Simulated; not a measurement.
**Single-point calculation, with input and output: CF₃NSn (charge −2)**

- system: CF₃NSn, charge −2
- method: RKS PBE-QIDH/def2-TZVPP

Some settings of this run were made unusual or wrong on purpose. The geometry comes from this level: PBE0-D4/def2-TZVP.

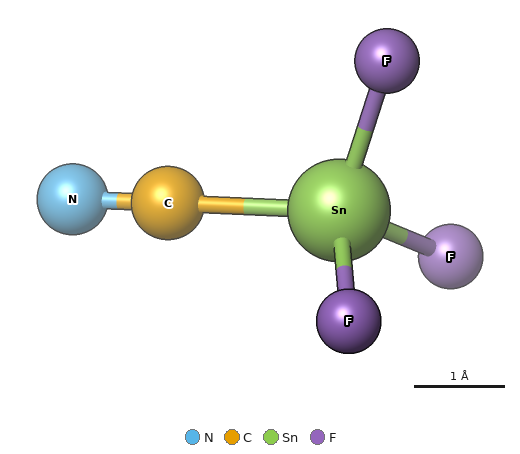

Figure 1. The structure as given in the input (ball-and-stick view, seen at a tilt). Sticks mark near contacts.

**Input file**
```yaml
crystal:
  periodic: [false, false, false]
  atoms:
    - {symbol: N, position_ang: [1.756244, -1.638914, 1.200683]}
    - {symbol: C, position_ang: [1.003150, -0.938906, 0.684319]}
    - {symbol: Sn, position_ang: [-0.345665, 0.317542, -0.251151]}
    - {symbol: F, position_ang: [-1.763534, -0.650167, -1.014296]}
    - {symbol: F, position_ang: [0.477103, 1.298219, -1.626102]}
    - {symbol: F, position_ang: [-1.085198, 1.548326, 0.960249]}
basis:
  gaussian: {orbitals: def2-TZVPP, final_grid: {core_spheres: 8, valence_spheres: 7, degree: 23}}
total_charge: -2
hamiltonian: {xc: {name: PBE-QIDH}, pseudopotentials: {relativity: none}}
accuracy: high
output: {forces: true}
```

Run as:
```bash
dft run in.yaml --threads 4 --pin off --events-out ev --progress --plain --max-ram 10444MiB
```

**The program's output**
```
Functional definition: PBE-QIDH
  name "PBE-QIDH"
  cite "Brémond, Sancho-García, Pérez-Jiménez & Adamo, J. Chem. Phys. 141, 031101 (2014) doi:10.1063/1.4890314"
  cite "Perdew, Burke & Ernzerhof, Phys. Rev. Lett. 77, 3865 (1996) doi:10.1103/PhysRevLett.77.3865"
  parameter a = 3^(-1/3)
  parameter c = 1/3
  exchange = (1 - a)*pbe_x + a*exact_x
  correlation = (1 - c)*pbe_c + c*(mp2_os + mp2_ss)
3472 factors; integrals over basis functions are off by at most 1.2e-8 eV
mean field evaluation 1: about -16469.9662 eV, gradient 5.2e1 eV
mean field evaluation 2: about -16470.1496 eV, gradient 5.2e1 eV
mean field evaluation 4: about -16476.7807 eV, gradient 1.2e1 eV
mean field evaluation 8: about -16477.5584 eV, gradient 2.0e0 eV
mean field evaluation 16: about -16478.2980 eV, gradient 2.6e0 eV
mean field evaluation 32: about -16477.3843 eV, gradient 1.5e1 eV
mean field -16478.41569985 eV, -605.5706074982 hartree, gradient 3.3e-8 eV, S^2 0.000000; 5 other end points of the search recorded, 0 dependent functions left out; unrestricted orbitals would lower it
9 core orbitals not correlated: weight in the atoms' cores, before any rotation towards them, 1.000 or more for the frozen orbitals, at most 0.000 for the correlated occupied ones
reference -16478.41570120 eV, -605.5706075478 hartree; 23, 23 occupied and 173, 173 virtual orbitals, 3472 factors
second order -45.08778904 eV of doubles, -0.00000000 eV of singles
the calculation of the forces begins
Total energy: -16493.44496421 eV, -606.1229227763 hartree
Atom 0 at     1.756244    -1.638914     1.200683 Å, force     1.433108    -1.321832     0.935909 eV/Å
Atom 1 at     1.003150    -0.938906     0.684319 Å, force     2.913495    -2.738083     2.127350 eV/Å
Atom 2 at    -0.345665     0.317542    -0.251151 Å, force    -1.951597     1.834934    -1.405023 eV/Å
Atom 3 at    -1.763534    -0.650167    -1.014296 Å, force    -3.535725    -3.132603    -1.816482 eV/Å
Atom 4 at     0.477103     1.298219    -1.626102 Å, force     2.757334     2.344915    -3.546229 eV/Å
Atom 5 at    -1.085198     1.548326     0.960249 Å, force    -1.616615     3.012669     3.704475 eV/Å
Dipole moment:     0.194279    -0.183557     0.146530 e Å
```

**What the run reported**

- outcome: converged
- total energy: −16493.4450 eV
- mean-field energy: −16478.4157 eV
- SCF solution under orbital rotations: stable within restricted orbitals
- largest force (length of the vector): 5.067 eV/Å
- hardware: 4 threads of Arm Neoverse V1, 23 GiB of memory available, shared host
- wall time: 37 s (CPU time 2.4 min)
- peak memory: 1.2 GiB

**Diagnosis**

A setting was made wrong on purpose: charge. The program still converged; that alone doesn't make its numbers results for the intended system.
